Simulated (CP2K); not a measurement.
# PBE/TZV2P-MOLOPT-PBE-GTH (core potential) run of C3H6O (propylene oxide)

What is the energy change on altering one bond length of C3H6O (propylene oxide) at PBE/TZV2P-MOLOPT-PBE-GTH (core potential)? 

The calculation is run with CP2K 2026.2.

1 further run of the same task is left out (set aside as unsound or not needed).

**What was measured.**

NIST CCCBDB quotes, for the gas: dipole moment 2.01 D.

How close the calculation comes is told below.

### Step 1. Starting point

The species is C3H6O (10 atoms), meant as a singlet with charge 0. SMILES: `CC1CO1`. The shape is that of a PBE0-D4/def2-TZVP optimisation.

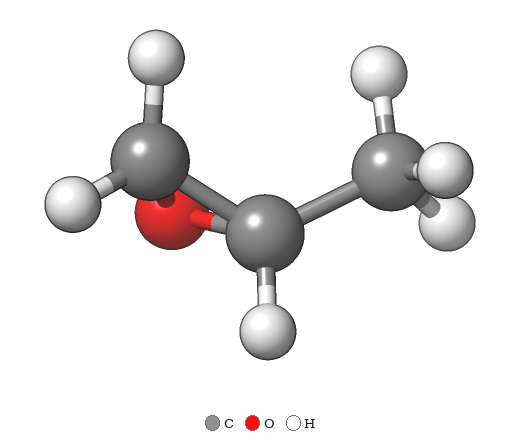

The structure, seen from a chosen angle (carbon grey, oxygen red, hydrogen white).

### Step 2. The energy at PBE/TZV2P-MOLOPT-PBE-GTH (core potential)

Input file molecule.xyz:

```xyz
10

C      0.210800     0.403200    -1.162600
C      0.448800    -0.233800     0.169000
C     -0.546800    -0.202400     1.234900
O     -0.330600    -1.380700     0.475800
H     -0.858600     0.462700    -1.372600
H      0.629100     1.412900    -1.185300
H      0.685000    -0.176600    -1.958300
H      1.492600    -0.328400     0.468200
H     -1.496300     0.297800     1.056000
H     -0.234000    -0.254600     2.274900
```

Input file run.inp:

```
&GLOBAL
 PROJECT run
 RUN_TYPE ENERGY
 PRINT_LEVEL MEDIUM
&END GLOBAL
&FORCE_EVAL
 METHOD QS
 &DFT
  BASIS_SET_FILE_NAME BASIS_MOLOPT_UZH
  POTENTIAL_FILE_NAME POTENTIAL_UZH
  ! Quickstep
  &QS
   METHOD GPW
   EPS_DEFAULT 1.0E-10
  &END QS
  &MGRID
   CUTOFF 400
   REL_CUTOFF 50
   NGRIDS 4
  &END MGRID
  &POISSON
   PERIODIC NONE
   POISSON_SOLVER MULTIPOLE
  &END POISSON
  &SCF
   SCF_GUESS ATOMIC
   EPS_SCF 1.0E-06
   MAX_SCF 50
   &OT
    MINIMIZER DIIS
    PRECONDITIONER FULL_ALL
   &END OT
   &OUTER_SCF
    EPS_SCF 1.0E-06
    MAX_SCF 10
   &END OUTER_SCF
  &END SCF
  &XC
   &XC_FUNCTIONAL PBE
   &END XC_FUNCTIONAL
  &END XC
  ! extra output
  &PRINT
   &MOMENTS
    PERIODIC F
    REFERENCE COM
    MAX_MOMENT 1
   &END MOMENTS
   &MO_CUBES
    NLUMO 3
    NHOMO -1
    WRITE_CUBE F
   &END MO_CUBES
   &HIRSHFELD OFF
   &END HIRSHFELD
  &END PRINT
 &END DFT
 &SUBSYS
  ! vacuum box
  &CELL
   ABC 10 9.8 11.2
   PERIODIC NONE
  &END CELL
  &TOPOLOGY
   COORD_FILE_NAME molecule.xyz
   COORD_FILE_FORMAT XYZ
   &CENTER_COORDINATES
   &END CENTER_COORDINATES
  &END TOPOLOGY
  &KIND C
   BASIS_SET TZV2P-MOLOPT-PBE-GTH-q4
   POTENTIAL GTH-PBE-q4
  &END KIND
  &KIND O
   BASIS_SET TZV2P-MOLOPT-PBE-GTH-q6
   POTENTIAL GTH-PBE-q6
  &END KIND
  &KIND H
   BASIS_SET TZV2P-MOLOPT-PBE-GTH-q1
   POTENTIAL GTH-PBE-q1
  &END KIND
 &END SUBSYS
&END FORCE_EVAL
```

Command:

```sh
$ OMP_NUM_THREADS=1 cp2k.psmp run.inp > run.out
```

Standard output:

```text
CP2K| version string:                                       CP2K version 2026.2
[...]
 GLOBAL| Method name                                                        CP2K
[...]
 GLOBAL| Run type                                                         ENERGY
[...]
 DFT| Spin restricted Kohn-Sham (RKS) calculation                            RKS
 DFT| Multiplicity                                                             1
[...]
 DFT| Charge                                                                   0
[...]
 FUNCTIONAL| PBE:
 QS| Method:                                                                 GPW
[...]
 QS| Density cutoff [a.u.]:                                                200.0
[...]
 QS| Relative density cutoff [a.u.]:                                        25.0
[...]
                             - Atoms:                                         10
[...]
                             - Spherical basis functions:                    200
[...]
 Number of electrons:                                                         24
[...]
     1 OT DIIS     0.15E+00    0.7     0.11924643       -33.3666209996 -3.34E+01
[...]
    40 OT DIIS     0.15E+00    0.8     0.00000095       -36.6156908938 -1.27E-10
  *** SCF run converged in    40 steps ***
[...]
  Overlap energy of the core charge distribution:               0.00000198255894
  Self energy of the core charge distribution:                -89.97463629109615
  Core Hamiltonian energy:                                     27.48439978453905
  Hartree energy:                                              36.79123944046881
  Exchange-correlation energy:                                -10.91669581024502
  Total energy:                                               -36.61569089377437
[...]
                     Mulliken Population Analysis
 #  Atom  Element  Kind  Atomic population                           Net charge
       1     C        1          3.890482                              0.109518
       2     C        1          3.388823                              0.611177
       3     C        1          3.668358                              0.331642
       4     O        2          6.703077                             -0.703077
       5     H        3          1.065599                             -0.065599
       6     H        3          1.055225                             -0.055225
       7     H        3          1.050344                             -0.050344
       8     H        3          1.108088                             -0.108088
       9     H        3          1.039834                             -0.039834
      10     H        3          1.030170                             -0.030170
 # Total charge                             24.000000                  0.000000
[...]
  Dipole moment [Debye]
    X=  0.4693707E+00 Y=  0.1774857E+01 Z=  0.6341684E-01  Total=      1.8369667
[...]
 WARNING : did not converge in ot_eigensolver
 number of iterations          299  exceeded maximum
 current gradient / target gradient   2.7294503699864451E-004  /    1.0000000000000001E-005
[...]
 HOMO - LUMO gap [eV] :    7.392882
 ENERGY| Total FORCE_EVAL ( QS ) energy [hartree]            -36.615690893774371
[...]
```

Run time: 34 s. Hardware: 1 thread of AMD EPYC 9R45 (Zen 5), shared host; peak memory 0.88 GiB.

### Step 3. The distorted shape, same level

Input file molecule.xyz:

```xyz
10

C     -0.624233     0.478879    -1.401958
C     -0.386233    -0.158121    -0.070358
C     -1.381833    -0.126721     0.995542
O     -1.165633    -1.305021     0.236442
H     -1.693633     0.538379    -1.611958
H     -0.205933     1.488579    -1.424658
H     -0.150033    -0.100921    -2.197658
H      1.492600    -0.328400     0.468200
H     -2.331333     0.373479     0.816642
H     -1.069033    -0.178921     2.035542
```

Input file mol.inp:

```
&GLOBAL
  PROJECT mol
  RUN_TYPE ENERGY
  PRINT_LEVEL MEDIUM
&END GLOBAL

&FORCE_EVAL
  METHOD QUICKSTEP
  &DFT
    BASIS_SET_FILE_NAME BASIS_MOLOPT_UZH
    POTENTIAL_FILE_NAME POTENTIAL_UZH
    &QS
      METHOD GPW
      EPS_DEFAULT 1.0E-10
    &END QS
    &MGRID
      CUTOFF 400
      REL_CUTOFF 50
      NGRIDS 4
    &END MGRID
    &POISSON
      PERIODIC NONE
      POISSON_SOLVER MULTIPOLE
    &END POISSON
    &SCF
      SCF_GUESS ATOMIC
      EPS_SCF 1.0E-06
      MAX_SCF 100
      ADDED_MOS 3
      &DIAGONALIZATION
        ALGORITHM STANDARD
      &END DIAGONALIZATION
      &MIXING
        METHOD DIRECT_P_MIXING
        ALPHA 0.4
      &END MIXING
    &END SCF
    &XC
      &XC_FUNCTIONAL PBE
      &END XC_FUNCTIONAL
    &END XC
    &PRINT
      &MOMENTS
        PERIODIC F
        REFERENCE COM
        MAX_MOMENT 1
      &END MOMENTS
      &MO ON
        ENERGIES T
        OCCUPATION_NUMBERS T
        NDIGITS 6
        &EACH
          QS_SCF 0
        &END EACH
        ADD_LAST NUMERIC
      &END MO
      &HIRSHFELD OFF
      &END HIRSHFELD
    &END PRINT
  &END DFT
  &SUBSYS
    &CELL
      ABC 10.8 9.8 11.2
      PERIODIC NONE
    &END CELL
    &TOPOLOGY
      COORD_FILE_NAME molecule.xyz
      COORD_FILE_FORMAT XYZ
      &CENTER_COORDINATES
      &END CENTER_COORDINATES
    &END TOPOLOGY
    &KIND C
      BASIS_SET TZV2P-MOLOPT-PBE-GTH-q4
      POTENTIAL GTH-PBE-q4
    &END KIND
    &KIND O
      BASIS_SET TZV2P-MOLOPT-PBE-GTH-q6
      POTENTIAL GTH-PBE-q6
    &END KIND
    &KIND H
      BASIS_SET TZV2P-MOLOPT-PBE-GTH-q1
      POTENTIAL GTH-PBE-q1
    &END KIND
  &END SUBSYS
&END FORCE_EVAL
```

Command:

```sh
$ OMP_NUM_THREADS=1 cp2k.psmp -i mol.inp > mol.out 2>&1
```

Standard output, cut to the lines that bear on the results:

```text
CP2K| version string:                                       CP2K version 2026.2
[...]
 GLOBAL| Method name                                                        CP2K
[...]
 GLOBAL| Run type                                                         ENERGY
[...]
 DFT| Spin restricted Kohn-Sham (RKS) calculation                            RKS
 DFT| Multiplicity                                                             1
[...]
 DFT| Charge                                                                   0
[...]
 FUNCTIONAL| PBE:
 QS| Method:                                                                 GPW
[...]
 QS| Density cutoff [a.u.]:                                                200.0
[...]
 QS| Relative density cutoff [a.u.]:                                        25.0
[...]
                             - Atoms:                                         10
[...]
                             - Spherical basis functions:                    200
[...]
 Number of electrons:                                                         24
[...]
     1 P_Mix/Diag. 0.40E+00    1.0     0.85089890       -36.1716214051 -3.62E+01
[...]
    16 DIIS/Diag.  0.80E-06    1.0     0.00000080       -36.5037617736 -1.09E-11
  *** SCF run converged in    16 steps ***
[...]
  Overlap energy of the core charge distribution:               0.00000166053751
  Self energy of the core charge distribution:                -89.97463629109615
  Core Hamiltonian energy:                                     27.08084881047637
  Hartree energy:                                              37.12793816339646
  Exchange-correlation energy:                                -10.73791411695628
  Total energy:                                               -36.50376177364208
[...]
                     Mulliken Population Analysis
 #  Atom  Element  Kind  Atomic population                           Net charge
       1     C        1          3.935426                              0.064574
       2     C        1          3.478781                              0.521219
       3     C        1          3.689229                              0.310771
       4     O        2          6.655656                             -0.655656
[...]
  Dipole moment [Debye]
    X= -0.1012455E+01 Y=  0.1713872E+01 Z= -0.3078141E+00  Total=      2.0142426
 ENERGY| Total FORCE_EVAL ( QS ) energy [hartree]            -36.503761773642076
[...]
```

It took 17 s on 1 thread of AMD EPYC 9R45 (Zen 5), shared host; peak memory 0.93 GiB.

### Step 4. Outcome

At PBE/TZV2P-MOLOPT-PBE-GTH (core potential):

| quantity | value |
| --- | --- |
| first shape: total energy | -36.61569 Eh |
| first shape: dipole moment | 1.84 D |
| first shape: HOMO energy | -6.10 eV |
| first shape: LUMO energy | 1.30 eV |
| first shape: HOMO–LUMO gap | 7.39 eV |
| distorted shape: total energy | -36.50376 Eh |
| distorted shape: dipole moment | 2.01 D |
| distorted shape: HOMO energy | -6.14 eV |
| distorted shape: LUMO energy | -2.48 eV |
| distorted shape: HOMO–LUMO gap | 3.66 eV |
| energy change with the C2–H8 bond stretched from 1.090 to 1.962 Å | 3.046 eV |

One bond (distorted shape) is far stretched, which a spin-restricted single reference describes badly; a broken-symmetry solution may lie lower. With the C2–H8 bond stretched from 1.090 to 1.962 Å the energy rises by 3.05 eV (70 kcal/mol). The first shape isn't relaxed at this level, so the change isn't measured from a minimum. A restricted reference can't describe the breaking bond well at this length. Experiment gives 2.01 D for the dipole moment (NIST CCCBDB), so the computed value is 0.17 D (9 %) too low.
